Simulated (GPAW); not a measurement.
# Near-edge structure at the Li K edge of Li on a B site (antisite) in LiB, part 2 of 3

What would an atomic-resolution core-loss or X-ray measurement see at and around this defect? System: Li on a B site (antisite) in LiB.

GPAW 26.7.0; X-ray absorption from dipole matrix elements to empty bands, plane-wave PAW LDA.

So far. Step 3 (Ground state of the crystal): The mesh shows no gap, so the system is treated as a metal and the core electron is put at the Fermi level (neutral cell).

### 5. Spectrum with XCH, Li atom 1

The holes are 6.9 Å apart. In GPAW the data set carries the hole's charge, so charge=0 means a charged cell and charge=-1 a neutral one. The excited electron is kept in the cell, where it fills the lowest empty states and screens the hole. After the field has converged, empty bands are computed with the density fixed and the dipole matrix elements are summed.

The absorber has 2 B at 1.85 Å (linear; the defect atom itself).

File xas.py:

```python
import numpy as np
from ase import Atoms
from ase.parallel import parprint, paropen
from gpaw import GPAW, PW, FermiDirac, Mixer, MixerDif, setup_paths
from gpaw.test import gen
setup_paths.insert(0, '.')
gen('Li', name='fch1s', xcname='LDA', corehole=(1, 0, 1), write_xml=True)
from gpaw.mpi import world
world.barrier()

atoms = Atoms('LiB11Li12',
    cell=[[0, -6.94501075, 0],
     [6.01455574, -3.47250537, 0],
     [-2.00485191, 3.47250537, 6.19076044]],
    scaled_positions=[[0.125, 0.125, 0.375],
     [0.4648552, 0.4648552, 0.3945656],
     [0.3040137, 0.3040136, 0.9120409],
     [0.7851448, 0.7851448, 0.3554344],
     [0.625, 0.625, 0.875],
     [0.9459863, 0.9459863, 0.8379591],
     [0.0256074, 0.0256074, 0.076822],
     [0.3853169, 0.3853169, 0.1559507],
     [0.2243926, 0.2243926, 0.673178],
     [0.704786, 0.704786, 0.1143579],
     [0.545214, 0.545214, 0.6356421],
     [0.8646831, 0.8646831, 0.5940493],
     [0.7721126, 0.4778874, 0.375],
     [0.125, 0.7721126, 0.375],
     [0.9610146, 0.625, 0.875],
     [0.4778874, 0.125, 0.375],
     [0.2889854, 0.9610146, 0.875],
     [0.625, 0.2889854, 0.875],
     [0.7031972, 0.0355489, 0.1102856],
     [0.035549, 0.3715395, 0.1102856],
     [0.8784605, 0.214451, 0.6397144],
     [0.3715395, 0.7031972, 0.1102856],
     [0.2144511, 0.5468028, 0.6397144],
     [0.5468028, 0.8784605, 0.6397144]],
    pbc=True)
atoms.calc = calc = GPAW(legacy_gpaw=True, mode=PW(450, force_complex_dtype=True), xc='LDA', setups={0: 'fch1s'},
    kpts={'size': (3, 3, 3), 'gamma': True}, occupations=FermiDirac(0.1),
    charge=-1, mixer=Mixer(0.1, 5, 50), maxiter=150,
    convergence={'density': 0.0001, 'eigenstates': 1e-6}, txt='scf.txt')
energy = atoms.get_potential_energy() + calc.get_reference_energy()
ef = calc.get_fermi_level()
out = dict(energy=energy, fermi=ef, forces=atoms.get_forces().tolist())
parprint(f'all-electron energy {energy:.4f} eV, Fermi level {ef:.4f} eV')
ev = np.array([[calc.get_eigenvalues(k, s) for k in range(len(calc.get_ibz_k_points()))] for s in range(calc.get_number_of_spins())])
out['homo'], out['lumo'], out['counts'] = ev[ev < ef].max(), ev[ev > ef].min(), sorted(set((ev < ef).sum((0, 2)).tolist()))
out['filled'] = (ev[:, 0] < ef).sum(1).tolist()

from ase.units import Ha
from gpaw.xas import dipole_matrix_elements
nb = int(calc.get_number_of_electrons() / 2) + 122
top, nb = nb, nb + 8 + nb // 12
nscf = calc.fixed_density(kpts={'size': (4, 4, 4), 'gamma': True}, nbands=nb,
    convergence={'bands': top, 'eigenstates': 5e-3}, maxiter=60, txt='nscf.txt')
cell = atoms.cell.array
ops = [cell.T @ U.T @ np.linalg.inv(cell.T) for U in nscf.wfs.kd.symmetry.op_scc]
E = np.arange(-6, 28, 0.1)
fwhm = np.interp(E, [4, 25], [0.9, 3.5])
Y, X, zero, highest = 0, 0, 1e9, 1e9
for spin in range(nscf.get_number_of_spins()):
    wfs = nscf.wfs
    mine = wfs.bd.get_slice()  # this rank's bands
    A = dipole_matrix_elements(wfs.setups[0])
    eps = np.zeros((wfs.kd.nibzkpts, nb))
    d = np.zeros((3, A.shape[1], wfs.kd.nibzkpts, nb), complex)
    for kpt in wfs.kpt_u:
        if kpt.s == spin and 0 in kpt.P_ani:
            eps[kpt.k, mine] = kpt.eps_n * Ha
            d[:, :, kpt.k, mine] = (kpt.weight * wfs.nspins / 2) ** 0.5 * np.inner(A, kpt.P_ani[0])
    world.sum(eps)
    world.sum(d)
    T = np.einsum('amkn,bmkn->abkn', d, d.conj()).real
    T = sum(np.einsum('ai,ijkn,bj->abkn', R, T, R) for R in ops) / len(ops)
    empty = eps > ef
    zero, highest = min(zero, eps[empty].min()), min(highest, eps[:, top - 1].min())
    lines = [(eps, T, empty)] if spin == 0 else lines + [(eps, T, empty)]
for eps, T, empty in lines:
    f = np.einsum('aakn->akn', T).reshape(3, -1)
    x = eps.ravel() - zero
    w = np.interp(x, E, fwhm) / 2.35482
    g = np.exp(-0.5 * ((E[:, None] - x) / w) ** 2) / (w * (2 * np.pi) ** 0.5)
    Y = Y + (f * empty.ravel()) @ g.T
    X = X + (f * ~empty.ravel()) @ g.T
out.update(E=E.round(2).tolist(), xas=Y.tolist(), xes=X.tolist(), zero=zero, valid=highest - zero, nk=len(eps), nb=nb)
for i in range(0, len(E), 10):
    parprint(f'{E[i]:7.2f}', *(f'{v:10.3e}' for v in Y[:, i]))
import json
with paropen('out.json', 'w') as f:
    json.dump(out, f)
```

On the command line:

```bash
OMP_NUM_THREADS=1 mpirun -n 4 gpaw python xas.py
```

Numbers of over 12 decimals in the logs are rounded to 6 here.

The log of the run:

```text
Input parameters:
  charge: -1
  convergence: {density: 0.0001,
                eigenstates: 1e-06}
  kpts: {gamma: True,
         size: (3, 3, 3)}
  maxiter: 150
  mixer: {backend: pulay,
          beta: 0.1,
          method: separate,
          nmaxold: 5,
          weight: 50}
  mode: {ecut: 450.000000,
         force_complex_dtype: True,
         name: pw}
  occupations: {fixmagmom: False,
                name: fermi-dirac,
                width: 0.1}
  setups: {0: fch1s}

Initialize ...

[... PAW data sets ...]

Reference energy: -9816.282871  # eV

Spin-paired calculation

[... convergence settings ...]
Symmetries present (total): 1
  [... symmetry matrices ...]

27 k-points: 3 x 3 x 3 Monkhorst-Pack grid
14 k-points in the irreducible part of the Brillouin zone
       k-points in crystal coordinates                weights
   0:     0.00000000    0.00000000    0.00000000          1/27
   1:     0.00000000    0.00000000    0.33333333          2/27
   2:     0.00000000    0.33333333   -0.33333333          2/27
   3:     0.00000000    0.33333333    0.00000000          2/27
   4:     0.00000000    0.33333333    0.33333333          2/27
   5:     0.33333333   -0.33333333   -0.33333333          2/27
   6:     0.33333333   -0.33333333    0.00000000          2/27
   7:     0.33333333   -0.33333333    0.33333333          2/27
   8:     0.33333333    0.00000000   -0.33333333          2/27
   9:     0.33333333    0.00000000    0.00000000          2/27
          ...
  13:     0.33333333    0.33333333    0.33333333          2/27

Wave functions: Plane wave expansion
  Cutoff energy: 450.000 eV
  Number of coefficients (min, max): 5584, 5618
  Pulay-stress correction: 0.000000 eV/Ang^3 (de/decut=0.000000)
  Using FFTW library
  Wavefunction extrapolation:
    Improved wavefunction reuse through dual PAW basis

Occupation numbers: Fermi-Dirac:
  width: 0.1000  # eV

Eigensolver
   Davidson(niter=2)

Densities:
  Coarse grid: 35*35*40 grid
  Fine grid: 70*70*80 grid
  Total Charge: 0.000000

Density mixing:
  Method: separate
  Backend: pulay
  Linear mixing parameter: 0.1
  old densities: 5
  Width of damping distribution: 1.1
  Damping of long wavelength oscillations: 50

[... Hamiltonian set-up ...]
Number of atoms: 24
Number of atomic orbitals: 96
Number of bands in calculation: 33
Number of valence electrons: 47
Bands to converge: occupied

... initialized

Initializing position-dependent things.

Density initialized from atomic densities
Creating initial wave functions:
  33 bands from LCAO basis set

            B
          LiB       Li
              B Li

            LLi
         Lii     B Lii
            B B LB
             Li
              B  B
         Li        Li
                 B

Atomic positions and initial magnetic moments

Positions:
   0 Li     0.000000   -0.000000    2.321535    ( 0.0000,  0.0000,  0.0000)
   1 B      2.004852   -3.472505    2.442661    ( 0.0000,  0.0000,  0.0000)
   2 B     -0.000000   -0.000000    5.646227    ( 0.0000,  0.0000,  0.0000)
   3 B      4.009704   -6.945011    2.200409    ( 0.0000,  0.0000,  0.0000)
   4 B      2.004852   -3.472505    5.416915    ( 0.0000,  0.0000,  0.0000)
   5 B      4.009703   -6.945010    5.187604    ( 0.0000,  0.0000,  0.0000)
   6 B      0.000000   -0.000001    0.475587    ( 0.0000,  0.0000,  0.0000)
[...]
21 Li     4.008312   -4.639235    0.682752    ( 0.0000,  0.0000,  0.0000)
  22 Li     2.006243   -1.166729    3.960319    ( 0.0000,  0.0000,  0.0000)
  23 Li     4.001017   -4.626598    3.960319    ( 0.0000,  0.0000,  0.0000)

Unit cell:
           periodic     x           y           z      points  spacing
  1. axis:    yes    0.000000   -6.945011    0.000000    35     0.1635
  2. axis:    yes    6.014556   -3.472505    0.000000    35     0.1635
  3. axis:    yes   -2.004852    3.472505    6.190760    40     0.1548

  Lengths:   6.945011   6.945011   7.375855
  Angles:  118.085823 118.085823  60.000000

Effective grid spacing dv^(1/3) = 0.1741

iter:   1  -133.246013
iter:   2  -128.152839   -1.03  -0.59
iter:   3  -122.043454   -0.69  -0.69
iter:   4  -121.368646   -1.34  -1.08
iter:   5  -121.367814   -2.28  -1.37
iter:   6  -121.429837   -2.18  -1.44
iter:   7  -121.380346   -2.16  -1.65
iter:   8  -121.365591   -3.20  -2.02
iter:   9  -121.362450c  -4.10  -2.24
iter:  10  -121.361643c  -3.99  -2.53
iter:  11  -121.361620c  -4.97  -2.84
iter:  12  -121.361595c  -5.77  -3.01
iter:  13  -121.361573c  -6.13c -3.16
iter:  14  -121.361533c  -6.31c -3.32
iter:  15  -121.361530c  -6.46c -3.59
iter:  16  -121.361528c  -7.39c -3.75
iter:  17  -121.361534c  -7.16c -3.81
iter:  18  -121.361533c  -8.04c -4.29c

Converged after 18 iterations.

Dipole moment: (0.782855, -1.355943, -1.781718) |e|*Ang

Energy contributions relative to reference atoms: (reference = -9816.282871)

Kinetic:       +150.842193
Potential:     -129.268836
External:        +0.000000
XC:            -142.720467
Entropy (-ST):   -0.098561
Local:           -0.165143
SIC:             +0.000000
--------------------------
Free energy:   -121.410814
Extrapolated:  -121.361533

Showing only first 2 kpts
 Kpt  Band  Eigenvalues  Occupancy
  0    21      1.47397    2.00000
  0    22      4.65434    0.00000
  0    23      4.65434    0.00000
  0    24      4.79527    0.00000

  1    21      1.86143    1.99999
  1    22      2.74504    1.95505
  1    23      3.05842    1.30893
[...]
Fermi level: 3.12230

No gap
No difference between direct/indirect transitions

Forces in eV/Ang:
  0 Li   -0.00000   -0.00000   -0.00000
  1 B    -0.00000    0.00000    0.27172
  2 B     0.00000    0.00000    0.50921
  3 B     0.00000   -0.00000   -0.27172
  4 B     0.00000   -0.00000    0.00000
  5 B     0.00000   -0.00000   -0.50921
  6 B    -0.00000    0.00000    2.35071
[...]
21 Li    0.05288    0.05739    0.13189
 22 Li   -0.05288    0.05739   -0.13188
 23 Li    0.07614    0.01710   -0.13189
Scalar-relativistic atomic LDA calculation for Li (Lithium, Z=3)
Core hole in 1s state (1s occupation: 1.0)
300 radial gridpoints.
|------------------------------------------------|
|------------------------------------------------|
[... the atom generator's iteration count ...]

Energy contributions:
-------------------------
Kinetic:       +4.802428
XC:            -0.868730
Potential:     -8.792701
-------------------------
Total:         -4.859003

state      eigenvalue         ekin         rmax
-----------------------------------------------
1s^1.0 :    -3.111117     4.172383        0.342
2s^1.0 :    -0.451969     0.630045        2.146
2p^0.0 :    -0.373048     0.566752        1.896
-----------------------------------------------
(units: Bohr and Hartree)

Generating PAW setup
Kinetic energy of the core from tauc = 4.172937
Cutoffs:
rc(s)=2.000
rc(p)=2.000
rc(d)=2.000
rc(vbar)=1.800
rc(comp)=2.000
rc(nct)=2.000

Kinetic energy of the core states: 4.172383
Charge: 1.0
Core electrons: 1.0
Valence electrons: 1.0
Pseudo-core charge: 0.040575
Shape function alpha=2.500
Pseudo-electron charge 1.068451
state    eigenvalue         norm
--------------------------------
2s(1) :    -0.451969     1.027876
*s    :     0.548031
2p(0) :    -0.373048     0.945113
*p    :     0.626952
*d    :     0.000000
--------------------------------

Diagonalizing with gridspacing h=0.050

state   all-electron     PAW
-------------------------------
2s:      -0.451969    -0.451984
2p:      -0.373048    -0.373160
*d:                   -0.093511
*f:                   -0.020693
-------------------------------
all-electron energy -9937.6444 eV, Fermi level 3.1223 eV
[...]
25.00  1.626e-03  1.626e-03  2.578e-03
  26.00  1.473e-03  1.473e-03  2.482e-03
  27.00  1.418e-03  1.418e-03  2.251e-03
```

Elapsed: 3.2 min, on 4 MPI ranks of Intel Xeon Platinum 8259CL at 2.50GHz (Skylake/Cascade Lake), shared host; peak memory 0.59 GiB; 13 min of CPU time.

The Li K spectrum, Li atom 1, excited-electron core hole (neutral cell) (energy from the lowest empty level; intensity scaled to a mean of 1 over the first 20 eV):

| E (eV) | isotropic | ε ∥ x | ε ∥ z |
| --- | --- | --- | --- |
| -2.0 | 0.00 | 0.00 | 0.00 |
| -0.5 | 0.09 | 0.13 | 0.00 |
| 1.0 | 0.81 | 1.20 | 0.05 |
| 2.5 | 0.52 | 0.75 | 0.05 |
| 4.0 | 0.53 | 0.66 | 0.27 |
| 5.5 | 0.90 | 1.04 | 0.60 |
| 7.0 | 1.00 | 1.35 | 0.29 |
| 8.5 | 1.20 | 1.33 | 0.94 |
| 10.0 | 1.47 | 1.59 | 1.23 |
| 11.5 | 1.10 | 1.19 | 0.93 |
| 13.0 | 1.71 | 1.84 | 1.45 |
| 14.5 | 1.36 | 1.39 | 1.29 |
| 16.0 | 0.87 | 0.71 | 1.21 |
| 17.5 | 0.79 | 0.48 | 1.42 |
| 19.0 | 0.83 | 0.66 | 1.18 |
| 20.5 | 0.88 | 0.87 | 0.92 |
| 22.0 | 0.93 | 0.92 | 0.94 |
| 23.5 | 0.91 | 0.84 | 1.04 |
| 25.0 | 0.81 | 0.68 | 1.07 |

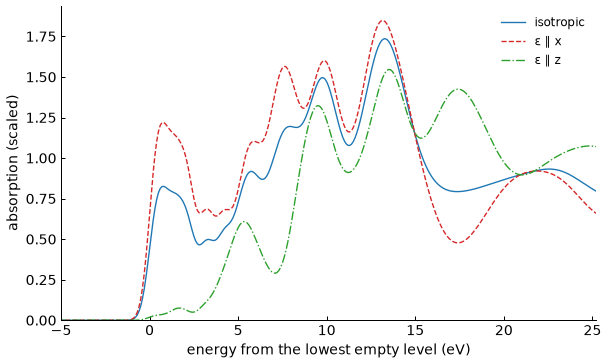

The Li K edge, Li atom 1, excited-electron core hole (neutral cell): main maxima at 9.8, 13.3 and 22.6 eV.

Main maxima below 24 eV (height): 0.8 eV (0.83), 5.7 eV (0.92), 9.8 eV (1.50), 13.3 eV (1.74) and 22.6 eV (0.93). A K edge sees empty p states on the absorber.

The total-energy difference is 54.47 eV. One term is added: -3.34 eV, since the hole is spin-paired here and a spin-polarised one costs that much less in the free atom (computed apart). The photon energy is then 51.13 eV. The tabulated edge of the element is 54.7 eV. The functional leaves an error in such absolute values: in the free atom LDA prices this hole 1.0 eV below PBE (computed apart), and PBE is itself good to a few eV.

### 6. Reference energy of the cell

The absorbing element, whose data set is made anew, changes for the next run, so it gets a reference energy of its own.

File scf.py:

```python
import numpy as np
from ase import Atoms
from ase.parallel import parprint, paropen
from gpaw import GPAW, PW, FermiDirac, Mixer, MixerDif, setup_paths
from gpaw.test import gen
setup_paths.insert(0, '.')
gen('B', name='nch1s', xcname='LDA', corehole=(1, 0, 0), write_xml=True)
from gpaw.mpi import world
world.barrier()

atoms = Atoms('LiB11Li12',
    cell=[[0, -6.94501075, 0],
     [6.01455574, -3.47250537, 0],
     [-2.00485191, 3.47250537, 6.19076044]],
    scaled_positions=[[0.125, 0.125, 0.375],
     [0.4648552, 0.4648552, 0.3945656],
     [0.3040137, 0.3040136, 0.9120409],
     [0.7851448, 0.7851448, 0.3554344],
     [0.625, 0.625, 0.875],
     [0.9459863, 0.9459863, 0.8379591],
     [0.0256074, 0.0256074, 0.076822],
     [0.3853169, 0.3853169, 0.1559507],
     [0.2243926, 0.2243926, 0.673178],
     [0.704786, 0.704786, 0.1143579],
     [0.545214, 0.545214, 0.6356421],
     [0.8646831, 0.8646831, 0.5940493],
     [0.7721126, 0.4778874, 0.375],
     [0.125, 0.7721126, 0.375],
     [0.9610146, 0.625, 0.875],
     [0.4778874, 0.125, 0.375],
     [0.2889854, 0.9610146, 0.875],
     [0.625, 0.2889854, 0.875],
     [0.7031972, 0.0355489, 0.1102856],
     [0.035549, 0.3715395, 0.1102856],
     [0.8784605, 0.214451, 0.6397144],
     [0.3715395, 0.7031972, 0.1102856],
     [0.2144511, 0.5468028, 0.6397144],
     [0.5468028, 0.8784605, 0.6397144]],
    pbc=True)
atoms.calc = calc = GPAW(legacy_gpaw=True, mode=PW(450, force_complex_dtype=True), xc='LDA', setups={6: 'nch1s'},
    kpts={'size': (3, 3, 3), 'gamma': True}, occupations=FermiDirac(0.1),
    charge=0, mixer=Mixer(0.1, 5, 50), maxiter=150,
    convergence={'density': 0.0001, 'eigenstates': 1e-6}, txt='scf.txt')
energy = atoms.get_potential_energy() + calc.get_reference_energy()
ef = calc.get_fermi_level()
out = dict(energy=energy, fermi=ef, forces=atoms.get_forces().tolist())
parprint(f'all-electron energy {energy:.4f} eV, Fermi level {ef:.4f} eV')
ev = np.array([[calc.get_eigenvalues(k, s) for k in range(len(calc.get_ibz_k_points()))] for s in range(calc.get_number_of_spins())])
out['homo'], out['lumo'], out['counts'] = ev[ev < ef].max(), ev[ev > ef].min(), sorted(set((ev < ef).sum((0, 2)).tolist()))
out['filled'] = (ev[:, 0] < ef).sum(1).tolist()
import json
with paropen('out.json', 'w') as f:
    json.dump(out, f)
```

On the command line:

```bash
OMP_NUM_THREADS=1 mpirun -n 4 gpaw python scf.py
```

The log of the run:

```text
Input parameters:
  convergence: {density: 0.0001,
                eigenstates: 1e-06}
  kpts: {gamma: True,
         size: (3, 3, 3)}
  maxiter: 150
  mixer: {backend: pulay,
          beta: 0.1,
          method: separate,
          nmaxold: 5,
          weight: 50}
  mode: {ecut: 450.000000,
         force_complex_dtype: True,
         name: pw}
  occupations: {fixmagmom: False,
                name: fermi-dirac,
[...]
--------------------------------
2s(2) :    -0.344821     1.005361
*s    :     0.655179
2p(1) :    -0.136481     0.982498
*p    :     0.863519
*d    :     0.000000
--------------------------------

Diagonalizing with gridspacing h=0.050

state   all-electron     PAW
-------------------------------
2s:      -0.344821    -0.345234
2p:      -0.136481    -0.136840
*d:                    0.041809
*f:                    0.072211
-------------------------------
all-electron energy -9992.0763 eV, Fermi level 2.9746 eV
[key lines of the parts left out:]
Converged after 18 iterations.
Dipole moment: (1.689390, -2.926108, -1.898556) |e|*Ang
Free energy:   -108.434457
Fermi level: 2.97459
```

Run time: 42 s. Hardware: 4 MPI ranks; peak memory 0.34 GiB; 2.7 min of CPU time.

Reference energy: -9992.076 eV with the cores included.

(Part 2 of 3 ends here.)

[Banner, clock and machine lines of the logs are left out without a mark of their own.]

[Logs are printed without paths, hosts, clocks, repeated set-up lines and the standing remarks that a program may print on its own settings, such as how far it seeks lower states.]

[Hosts, paths, dates, database ids (printed as entryN), source tags and the programs' standing remarks are cut or masked in the printed files.]

[Lists of maxima count a maximum above −3 eV only where it reaches 4 % of the highest in the window and stands out from its surroundings by 2 % of it (1.5 % where it reaches 55 %); shoulders and weaker maxima are passed over, and of the rest the first, up to two pre-edge ones and the few strongest are named.]
